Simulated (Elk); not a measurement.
# Does EuAl2Ge2 carry moments in Elk?

Wanted: the moments of EuAl2Ge2 and the energy gained by spin polarisation.

Method: PBE; all-electron APW+lo, Dirac cores, scalar-relativistic bands, in Elk 11.2.3 (patched build).

**What experiment says.**

For EuAl2Ge2, trigonal CaAl2Si2-type (flux-grown single crystal, 2 K), “Anisotropic magnetism and electronic structure of trigonal EuAl2Ge2 single crystals” (2023, arxiv:2301.09613) gives, by isothermal magnetization: moment (saturation moment per Eu) 7 ± 0.5 μB [field-saturated moment from magnetization, not the zero-field ordered moment].

This is a report of a sequence of runs, with most program output left out.

### Step 1. Set-up

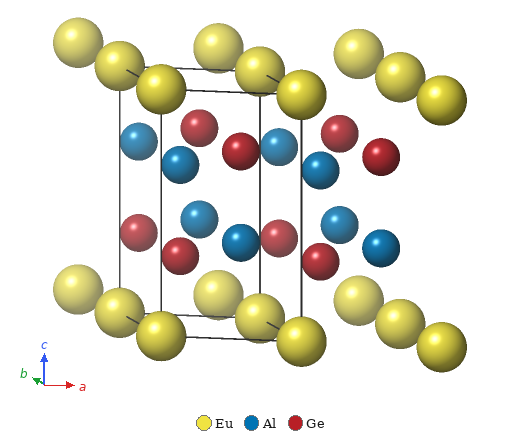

The cell as given, slightly off an axis (europium yellow, aluminium blue, germanium red). 2×2×1 cells are drawn. Some periodic images of atoms are drawn too.

### Step 2. Order 1, typed as ferro +

Parallel moments need no larger cell; this start tests for a ferromagnetic state only.

The last three numbers of an atom's line are a seed field in its sphere. It points against the wanted moment and shrinks by the factor reducebf each loop.

The input, elk.in:

```
tasks
  0
  33
  73

xctype
  20

reducebf
  0.6

epsengy
  1e-05

maxscl
  100

rgkmax
  7.0

nempty
  12

swidth
  0.003

lmaxi
  3

spinpol
  .true.

sppath
  './'

avec
  7.96330588917 0.00000000000 0.00000000000
  -3.98165294459 6.89642519804 0.00000000000
  0.00000000000 0.00000000000 13.83279523226

atoms
  3
  'Eu.in'
  1
  0.0000000000 0.0000000000 0.0000000000   0.000000 0.000000 -0.375000
  'Al.in'
  2
  0.3333333333 0.6666666667 0.6383000000   0.000000 0.000000 0.000000
  0.6666666667 0.3333333333 0.3617000000   0.000000 0.000000 0.000000
  'Ge.in'
  2
  0.3333333333 0.6666666667 0.2684000000   0.000000 0.000000 0.000000
  0.6666666667 0.3333333333 0.7316000000   0.000000 0.000000 0.000000

ngridk
  8 8 4

plot3d
  0 0 0
  1 0 0
  0 1 0
  0 0 1
  22 22 37
```

Run with:

```
OMP_NUM_THREADS=2 elk
```

Run time: 11 min. Hardware: 2 threads of Arm Neoverse V2, shared host; peak memory 0.38 GiB.

Spin moment in the muffin-tin sphere by atom:

```csv
atom,spin moment in the muffin-tin sphere (μB)
Eu1,6.79
Al2,-0.01
Al3,-0.01
Ge4,-0.03
Ge5,-0.03
```

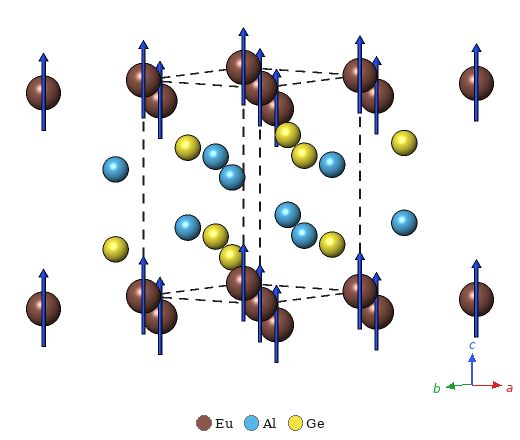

Spin moment in the muffin-tin sphere as arrows, the longest 6.79 μB. Up and down stand for the sign. Arrows give size and sign along the axis of quantisation, drawn up and down the page. 2×2×1 cells are drawn. Some periodic images of atoms are drawn too.

Read from the output:

| Item | Value |
| --- | --- |
| density of states at the Fermi level | 1.835 states/eV/cell |
| moment between the spheres | 0.2011 μB |
| magnetization | 6.907 μB |
| final state | ferromagnetic |

After 24 cycles the largest moment stands at 6.79 μB.

### Step 3. Run 2 (no spin polarisation)

This run holds no moments, which gives a state to set the others against.

elk.in, as its differences from that of step 2:

```diff
@@ -2,4 +2,2 @@
   0
-  33
-  73
 
@@ -7,5 +5,2 @@
   20
-
-reducebf
-  0.6
 
@@ -29,5 +24,2 @@
 
-spinpol
-  .true.
-
 sppath
@@ -44,3 +36,3 @@
   1
-  0.0000000000 0.0000000000 0.0000000000   0.000000 0.000000 -0.375000
+  0.0000000000 0.0000000000 0.0000000000   0.000000 0.000000 0.000000
   'Al.in'
@@ -56,8 +48 @@
   8 8 4
-
-plot3d
-  0 0 0
-  1 0 0
-  0 1 0
-  0 0 1
-  22 22 37
```

Run with:

```
OMP_NUM_THREADS=2 elk
```

Run time: 83 s. Hardware: 2 threads; peak memory 0.17 GiB; 2.7 min of CPU time.

Numbers from this step:

- density of states at the Fermi level: 38.00 states/eV/cell
- final state: non-magnetic (no spin polarisation)

It lies 6770 meV a seeded atom over the first start.

### Step 4. Ranking

These are free energies at a smearing of 0.0816 eV, so its entropy term is in the differences. They are divided by the number of seeded atoms, so that cells of unlike size compare.

Orders:

```csv
start,final state,typed order kept,energy over the lowest (meV a seeded atom),largest sphere moment (μB),net moment (μB a primitive cell),DOS at the Fermi level (states/eV a primitive cell),mesh matched,CPU time (s)
ferro +,ferromagnetic,yes,0,6.789,6.907,1.835,yes,1246
no spin polarisation,non-magnetic,-,6770,0,0,38,yes,159.6
```

### Step 5. The lowest state with spin–orbit coupling

Orbital moments arise only with spin–orbit coupling, and measured moments hold them.

The run goes on from the saved lowest state, with the moments along the z axis of the cell.

elk.in, as its differences from that of step 3:

```diff
@@ -1,3 +1,4 @@
 tasks
-  0
+  1
+  15
 
@@ -5,2 +6,5 @@
   20
+
+reducebf
+  0.6
 
@@ -24,2 +28,11 @@
 
+spinpol
+  .true.
+
+spinorb
+  .true.
+
+cmagz
+  .true.
+
 sppath
@@ -36,3 +49,3 @@
   1
-  0.0000000000 0.0000000000 0.0000000000   0.000000 0.000000 0.000000
+  0.0000000000 0.0000000000 0.0000000000   0.000000 0.000000 -0.000375
   'Al.in'
```

Run with:

```
OMP_NUM_THREADS=2 elk
```

The job ended after 11 min (2 threads; peak memory 0.37 GiB).

Spin moment in the muffin-tin sphere by atom:

```csv
atom,spin moment in the muffin-tin sphere (μB)
Eu1,6.74
Al2,-0.01
Al3,-0.01
Ge4,-0.03
Ge5,-0.03
```

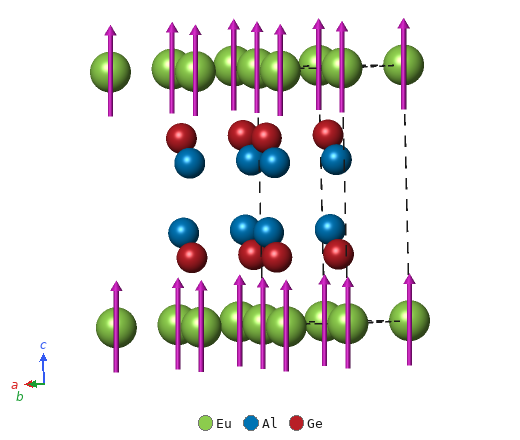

Spin moment in the muffin-tin sphere as arrows, the longest 6.74 μB. Up and down stand for the sign. Arrows give size and sign along the axis of quantisation, drawn up and down the page. 2×2×1 cells are drawn. Some periodic images of atoms are drawn too.

This step gave:

| Property | Result |
| --- | --- |
| density of states at the Fermi level | 2.023 states/eV/cell |
| moment between the spheres | 0.1941 μB |
| magnetization | 6.853 μB |
| final state | ferromagnetic |

Orbital moment <L> in the sphere by atom:

```csv
atom,x (μB),y (μB),z (μB),size
Eu1,0.000,0.000,-0.287,0.287
Al2,0.000,0.000,0.000,0.000
Al3,0.000,0.000,0.000,0.000
Ge4,0.000,0.000,0.001,0.001
Ge5,0.000,0.000,0.001,0.001
```

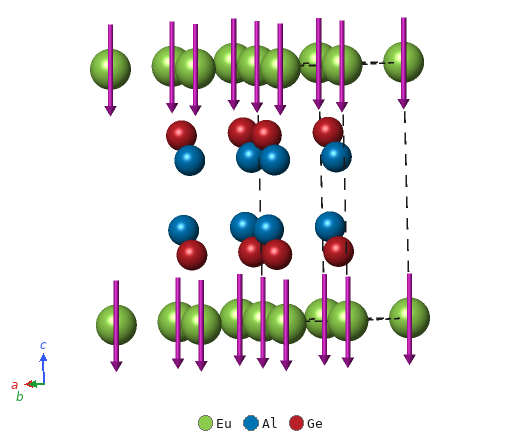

Orbital moment <L> in the sphere as arrows, the longest 0.287 μB. Arrows give size and sign along the axis of quantisation, drawn up and down the page. 2×2×1 cells are drawn. Some periodic images of atoms are drawn too.

### Step 6. What came out

```yaml
lower_run: with moments
largest_site_moment: 6.79 μB
energy_gained_by_spin_polarisation: 6770 meV a seeded atom
with_spin_orbit_coupling_largest_spin_moment_and_its_orbital_moment: 6.74 and -0.287 μB
```

In words: The crystal holds moments, up to 6.79 μB, and gains 6770 meV a seeded atom by them. The shell is near half filling, so the orbital moment is small beside the spin. A half-filled f shell should have none: without a U, f states near the Fermi level give this artefact. No antiferromagnetic order was tried, so the session says nothing on how the moments order. A measured saturation moment is set beside the cell's net spin and orbital moment from the run with spin–orbit coupling, divided by the number of magnetic atoms. The f shell is half filled, so the spin-only picture is fair. Without a U the functional spreads the 4f electrons too much, so the state and its energies are unreliable.

Calculation against experiment:

| quantity | measured | PBE |
| --- | --- | --- |
| moment (Eu) (μB) | 7 | 6.57 (-6.2 %) |

Measured values from arxiv:2301.09613 (2023).

**Verdict.** The moment is off by -6.2 %. No cell relaxation is part of this session.

[Logs and program files are shortened in this print: banners, set-up blocks, solver, clock and traceback lines can be left out without a mark of their own.]

[Logs are printed without paths, hosts, clocks, repeated set-up lines and the standing remarks that a program may print on its own settings, such as how far it seeks lower states.]

[Hosts, paths, dates, database ids (printed as entryN), source tags and the programs' standing remarks are cut or masked in the printed files.]

[Where a cell is said to come from a database of computed structures, the database is the Materials Project.]
